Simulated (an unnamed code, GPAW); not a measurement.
# Ca3GeS (model structure): what the settings do to the optical spectrum, part 2 of 2

Aim: to see which settings the spectrum of Ca3GeS (model structure) depends on. The structure is a model built here, which may or may not match a known phase. It was built so: All O replaced by S and Sn replaced by Ge in the Pm-3m structure of Ca3SnO. The cell is first relaxed with the unnamed code.

GPAW 26.7.0; DFT, PBE, plane-wave PAW (GPAW data sets), scalar-relativistic, RPA, optical limit.

So far. Step 3 (Ground state): There are states at the Fermi level within the smearing, so the occupations stay smeared and the carriers get a Drude term. Step 6 (Local-field cutoff, 100 eV): The centre of weight of the strongest loss peak stays at 12.5 eV.

## (8) ALDA kernel

ALDA on top of RPA lets exchange and correlation respond too.

This step: DFT, PBE, plane-wave PAW (GPAW data sets), scalar-relativistic, linear-response TDDFT with the ALDA kernel, optical limit (GPAW 26.7.0).

The input, df.py:

```python
from gpaw.response.df import DielectricFunction

df = DielectricFunction('full.gpw', frequencies={'type': 'nonlinear', 'domega0': 0.03, 'omega2': 8},
                        ecut=80,
                        eta=0.1,
                        nbands=67,
                        rate=0.05,
                        txt='df.txt')
for direction in ['x']:
    df.get_dielectric_function(xc='ALDA', direction=direction, filename=f'df_{direction}.csv')
```

Command:

```bash
OMP_NUM_THREADS=1 python df.py
```

Numbers of over 12 decimals in the logs are rounded to 6 here.

The program printed:

```text
Using integrator: PointIntegrator
NonLinearFrequencyDescriptor(from 0.000 to 61.537 eV, 491 points)
Nonperiodic BCs:  [False False False]
Using integrator: PointIntegrator
NonLinearFrequencyDescriptor(from 0.000 to 61.537 eV, 491 points)
Nonperiodic BCs:  [False False False]
Using integrator: PointIntegrator

Calculating chi0 body with:
    Ground state adapter containing:
    Number of spins: 1
    Number of kpoints: 216
    Number of irreducible kpoints: 20
    Number of completely occupied states: 17
    Number of partially occupied states: 26

[...]
Integral kind: spectral function wings

Calculating drude chi0 with:
    Number of frequency points:491
    Plasma frequency decay rate: 0.05 eV

    Ground state adapter containing:
    Number of spins: 1
    Number of kpoints: 216
    Number of irreducible kpoints: 20
    Number of completely occupied states: 17
    Number of partially occupied states: 26

Symmetries of q_c:
    Direct symmetries (Uq -> q): 48
    Indirect symmetries (TUq -> q): 0
In total 48 allowed symmetries.

20 groups of equivalent kpoints. 90.740741% reduction.

Integral kind: intraband
Plasma frequency:
[[0.21+0.j 0.  +0.j 0.  +0.j]
 [0.  +0.j 0.21+0.j 0.  +0.j]
 [0.  +0.j 0.  +0.j 0.21+0.j]]
```

Read-outs, printed or worked out from the files:

```
centre of weight of the strongest loss peak in the window : 12.48 eV
```

The Im ε has structure finer than the step of the table below, so its rows give means over 1 eV, whole bins alone (the curve runs from 0.305 to 17.0 eV). Peaks (eV: height): base run 0.7: 24.9, 1.5: 16.6, 2.0: 17.4, 2.8: 12.7; ALDA kernel 0.7: 26.3, 1.5: 18.7, 1.9: 19.3, 2.8: 14.7.

The runs together. Im ε against photon energy; means over each step:

```csv
photon energy (eV),base run,ALDA kernel
1,15.3,16.4
2,12.5,13.8
3,8.60,9.43
4,4.47,4.29
5,3.69,3.67
6,1.88,1.89
7,1.93,2.11
8,2.15,2.31
9,1.78,1.74
10,1.00,0.960
11,0.831,0.822
12,0.586,0.528
13,0.300,0.296
14,0.330,0.328
15,0.292,0.296
16,0.257,0.283
```

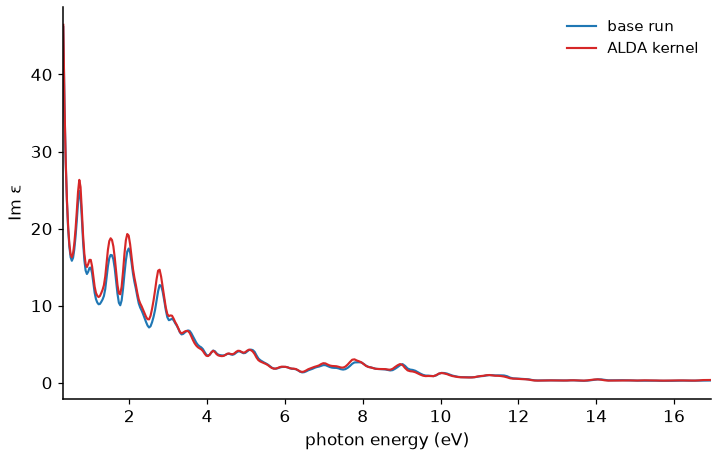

Im ε, plotted against photon energy.

The centre of weight of the strongest loss peak stays at 12.5 eV.

## (9) Carrier damping, 0.01 eV

The carriers' scattering rate is a typed number in the Drude term.

This step: DFT, PBE, plane-wave PAW (GPAW data sets), scalar-relativistic, RPA, optical limit (GPAW 26.7.0).

The input, df.py:

```python
from gpaw.response.df import DielectricFunction

df = DielectricFunction('full.gpw', frequencies={'type': 'nonlinear', 'domega0': 0.03, 'omega2': 8},
                        ecut=80,
                        eta=0.1,
                        nbands=67,
                        rate=0.01,
                        txt='df.txt')
for direction in ['x']:
    df.get_dielectric_function(xc='RPA', direction=direction, filename=f'df_{direction}.csv')
```

Command:

```bash
OMP_NUM_THREADS=1 python df.py
```

The program printed:

```text
Using integrator: PointIntegrator
NonLinearFrequencyDescriptor(from 0.000 to 61.537 eV, 491 points)
Nonperiodic BCs:  [False False False]
Using integrator: PointIntegrator
NonLinearFrequencyDescriptor(from 0.000 to 61.537 eV, 491 points)
Nonperiodic BCs:  [False False False]
Using integrator: PointIntegrator

Calculating chi0 body with:
    Ground state adapter containing:
    Number of spins: 1
    Number of kpoints: 216
    Number of irreducible kpoints: 20
    Number of completely occupied states: 17
    Number of partially occupied states: 26

[...]
Integral kind: spectral function wings

Calculating drude chi0 with:
    Number of frequency points:491
    Plasma frequency decay rate: 0.01 eV

    Ground state adapter containing:
    Number of spins: 1
    Number of kpoints: 216
    Number of irreducible kpoints: 20
    Number of completely occupied states: 17
    Number of partially occupied states: 26

Symmetries of q_c:
    Direct symmetries (Uq -> q): 48
    Indirect symmetries (TUq -> q): 0
In total 48 allowed symmetries.

20 groups of equivalent kpoints. 90.740741% reduction.

Integral kind: intraband
Plasma frequency:
[[0.21+0.j 0.  +0.j 0.  +0.j]
 [0.  +0.j 0.21+0.j 0.  +0.j]
 [0.  +0.j 0.  +0.j 0.21+0.j]]
```

Read-outs, printed or worked out from the files:

| Property | Result |
| --- | --- |
| centre of weight of the strongest loss peak in the window | 12.53 eV |

The Im ε has structure finer than the step of the table below, so its rows give means over 1 eV, whole bins alone (the curve runs from 0.305 to 17.0 eV). Peaks (eV: height): base run 0.7: 24.9, 1.5: 16.6, 2.0: 17.4, 2.8: 12.7; carrier damping, 0.01 eV 0.7: 24.9, 1.5: 16.6, 2.0: 17.4, 2.8: 12.7.

The runs together. The Im ε by photon energy; means over each step:

```
photon energy (eV)  base run  carrier damping, 0.01 eV
                 1      15.3                      15.3
                 2      12.5                      12.5
                 3      8.60                      8.60
                 4      4.47                      4.47
                 5      3.69                      3.69
                 6      1.88                      1.88
                 7      1.93                      1.93
                 8      2.15                      2.15
                 9      1.78                      1.78
                10      1.00                      1.00
                11     0.831                     0.831
                12     0.586                     0.586
                13     0.300                     0.300
                14     0.330                     0.330
                15     0.292                     0.292
                16     0.257                     0.257
```

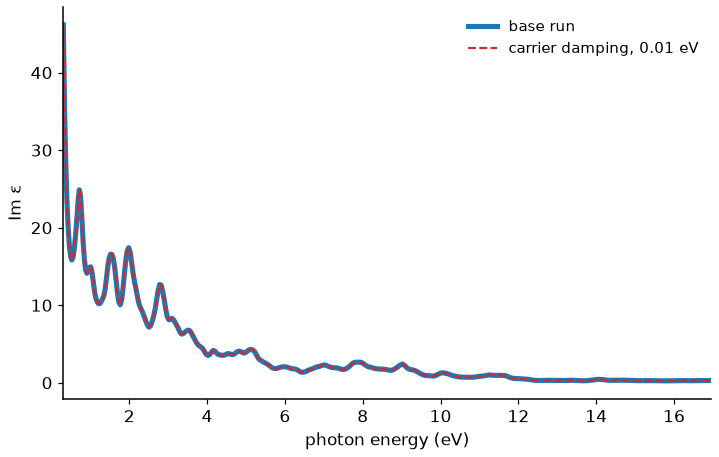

Im ε against photon energy.

The centre of weight of the strongest loss peak stays at 12.5 eV.

## (10) Coarser mesh, 4×4×4

A change of the response mesh tests the sum over the zone.

This step: DFT, PBE, plane-wave PAW (GPAW data sets), scalar-relativistic, bands at fixed density (GPAW 26.7.0).

The input, nscf.py:

```python
from ase.dft.bandgap import bandgap
from gpaw import GPAW, FermiDirac

calc = GPAW('gs.gpw').fixed_density(kpts={'size': (4, 4, 4), 'gamma': True}, nbands=73, convergence={'bands': 67},
                                    occupations=FermiDirac(0.05), txt='nscf.txt')
print('gap (eV)', bandgap(calc, output=None)[0])
print('direct gap (eV)', bandgap(calc, direct=True, output=None)[0])
print('top band over the Fermi level (eV)', min(calc.get_eigenvalues(kpt=k)[66] for k in range(len(calc.get_ibz_k_points()))) - calc.get_fermi_level())
calc.write('full.gpw', mode='all')
```

Command:

```bash
OMP_NUM_THREADS=1 python nscf.py
```

The program printed:

```text
Diagonalizing LCAO Hamiltonian
Converting LCAO to pw mode
convergence criteria:
- Maximum integral of absolute [eigenst]ate change: 4e-08 eV^2 / valence electron
maximum number of iterations: 150

SCF iterations
|iter     |      energy | eigst |  dens |
|iter:   1||             | +3.56 |       |
|iter:   2||             | +2.27 |       |
|iter:   3||             | +1.16 |       |
[...]
|iter:  16||             | -6.84 |       |
|iter:  17||             | -7.38 |       |
|iter:  18||             | -7.58c|       |
SCF steps: 18
  __  _  _
 | _ |_)|_||  |
 |__||  | ||/\| - 26.7.0

Versions:
  Python: 3.12.14
  ASE:    3.29.0
  Numpy:  2.5.5
  Scipy:  1.18.1
  Libxc:  7.0.0

Input parameters:
  mode=PW(ecut=500.0),
  convergence={'bands': 67},
  gpts=array([28, 28, 28]),
  kpts=MonkhorstPack(size=(4, 4, 4), gamma=True),
  maxiter=150,
  nbands=73,
  occupations=Occupations(name='fermi-dirac', width=0.05, fixmagmom=False),
  parallel={},
  xc=XC(name='PBE')

--- standard output ---
gap (eV) 0.0
direct gap (eV) 0.0
top band over the Fermi level (eV) 17.047045
```

## (11) Dielectric function on the coarser mesh, 4×4×4

This step: DFT, PBE, plane-wave PAW (GPAW data sets), scalar-relativistic, RPA, optical limit (GPAW 26.7.0).

df.py: that of step 9 with these lines changed.

```diff
@@ -6,3 +6,3 @@
                         nbands=67,
-                        rate=0.01,
+                        rate=0.05,
                         txt='df.txt')
```

Command:

```bash
OMP_NUM_THREADS=1 python df.py
```

The program printed:

```text
Using integrator: PointIntegrator
NonLinearFrequencyDescriptor(from 0.000 to 61.014 eV, 490 points)
Nonperiodic BCs:  [False False False]
Using integrator: PointIntegrator
NonLinearFrequencyDescriptor(from 0.000 to 61.014 eV, 490 points)
Nonperiodic BCs:  [False False False]
Using integrator: PointIntegrator

Calculating chi0 body with:
    Ground state adapter containing:
    Number of spins: 1
    Number of kpoints: 64
    Number of irreducible kpoints: 10
    Number of completely occupied states: 17
    Number of partially occupied states: 26

[...]
Integral kind: spectral function wings

Calculating drude chi0 with:
    Number of frequency points:490
    Plasma frequency decay rate: 0.05 eV

    Ground state adapter containing:
    Number of spins: 1
    Number of kpoints: 64
    Number of irreducible kpoints: 10
    Number of completely occupied states: 17
    Number of partially occupied states: 26

Symmetries of q_c:
    Direct symmetries (Uq -> q): 48
    Indirect symmetries (TUq -> q): 0
In total 48 allowed symmetries.

10 groups of equivalent kpoints. 84.375% reduction.

Integral kind: intraband
Plasma frequency:
[[0.13-0.j 0.  -0.j 0.  +0.j]
 [0.  +0.j 0.13-0.j 0.  +0.j]
 [0.  +0.j 0.  +0.j 0.13-0.j]]
```

Numbers from this step:

* centre of weight of the strongest loss peak in the window: 12.52 eV

The sum runs over mesh points 0.30 Å⁻¹ apart with no interpolation, so peaks are partly noise of the mesh, and the Drude plasma energy, a sum over the Fermi surface, isn't converged.

The Im ε has structure finer than the step of the table below, so its rows give means over 1 eV, whole bins alone (the curve runs from 0.305 to 17.0 eV). Peaks (eV: height): base run 0.7: 24.9, 1.5: 16.6, 2.0: 17.4, 2.8: 12.7; dielectric function on the coarser mesh, 4×4×4 1.1: 31.2, 1.5: 18.0, 2.1: 19.4, 3.0: 10.5.

The runs together. The Im ε by photon energy; means over each step:

```
photon energy (eV)  base run  dielectric function on the coarser mesh, 4×4×4
                 1      15.3                                            19.5
                 2      12.5                                            13.2
                 3      8.60                                            8.54
                 4      4.47                                            4.42
                 5      3.69                                            3.59
                 6      1.88                                            1.92
                 7      1.93                                            2.04
                 8      2.15                                            2.28
                 9      1.78                                            1.33
                10      1.00                                            1.13
                11     0.831                                            1.16
                12     0.586                                           0.381
                13     0.300                                           0.295
                14     0.330                                           0.341
                15     0.292                                           0.320
                16     0.257                                           0.280
```

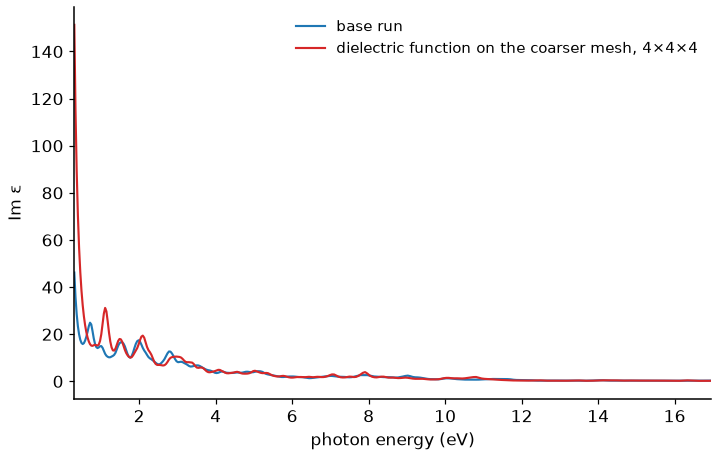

Im ε against photon energy.

The centre of weight of the strongest loss peak stays at 12.5 eV.

## (12) Outcome

| Quantity | Value |
| --- | --- |
| centre of weight of the strongest loss peak in the window, first axis | 12.5 eV |

In words: The centre of weight of the loss peak changes by under 1 % in “ALDA kernel”, “dielectric function on the coarser mesh, 4×4×4”, “local-field cutoff, 100 eV” and “carrier damping, 0.01 eV”. The carriers' damping of 0.05 eV is typed, not computed; it shapes the response at the lowest energies. The curves end at 17 eV, about where the summed bands run out. The cell grew by 20 % in the relaxation, which can come from the guessed start or, where layers or molecules are weakly bound, from the missing dispersion term; a larger cell lowers ε. GPAW's carrier term has the form −ωp²/(ω + i·rate)², which damps like twice the rate and fails at low energy, so the curves leave the lowest energies out. In the base run the sum runs over mesh points 0.20 Å⁻¹ apart with no interpolation, so peaks are partly noise of the mesh, and the Drude plasma energy, a sum over the Fermi surface, isn't converged.

[Machine, clock and banner lines and Python warnings are left out of the logs.]

[Logs are printed without paths, hosts, clocks, repeated set-up lines and the standing remarks that a program may print on its own settings, such as how far it seeks lower states.]

[Hosts, paths, dates, database ids (printed as entryN), source tags and the programs' standing remarks are cut or masked in the printed files.]
